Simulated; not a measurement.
# Which transitions make the dielectric constant of BeTe?

BeTe in the cubic space group F4̄3m; a = 5.540 Å. The program computed the response with r²SCAN, for independent particles, on a mesh of 8 × 8 × 8 k-points, with Gaussian lines of 0.25 eV full width.

All transitions between bands add to the electrons' share of the dielectric constant, ε∞, each weighted by the inverse of its energy.

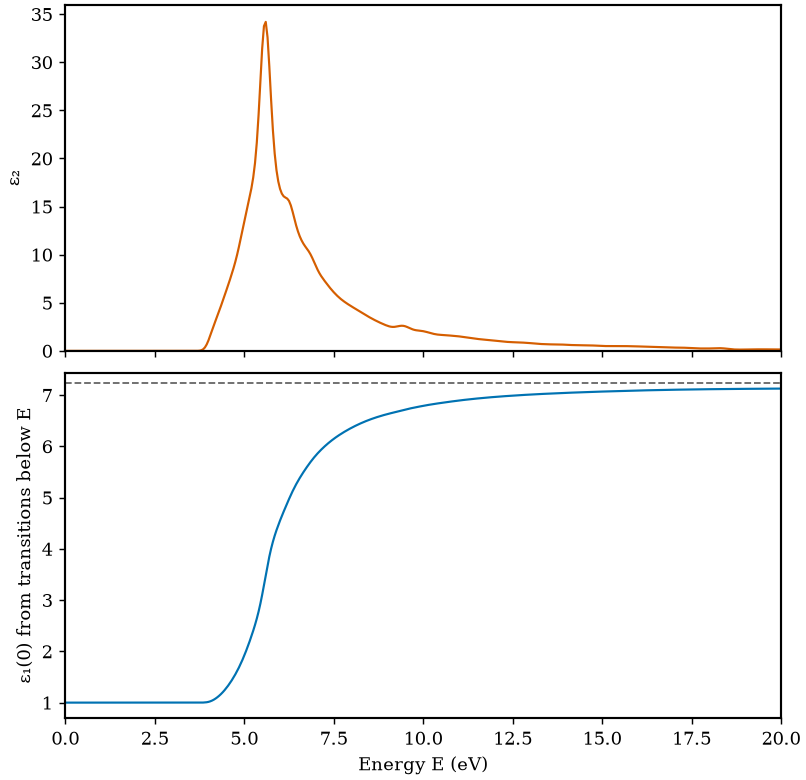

The lower curve adds up the transitions by ε₁(0) = 1 + (2/π) ∫ ε₂(E)/E dE, from zero to the energy on the axis. The dashed line marks where the run's own curve of ε₁ starts, 7.24. Half of what exceeds 1 is reached at 5.8 eV; transitions above 8 eV add 0.88. The integral ends at 7.13, so a small part comes from transitions beyond the plot. Weighted with E instead of 1/E, the same integral counts electrons: up to 20 eV it comes to 8.4 electrons for each BeTe.

Without local fields ε∞ as a rule comes out larger than with them. The attraction between electron and hole is left out; it would move strength to lower energies. r²SCAN as a rule gives too small a gap, and with it too large a dielectric constant. Spin–orbit coupling, sizeable for Te, isn't included.

Measured cost: 4.8 s on 4 threads of AMD EPYC 9R14 (Zen 4), shared host (SCF and optical response, r2SCAN, BeTe, 2 atoms, k-mesh 7×7×7, cutoff 500 eV, dense mesh 8×8×8).
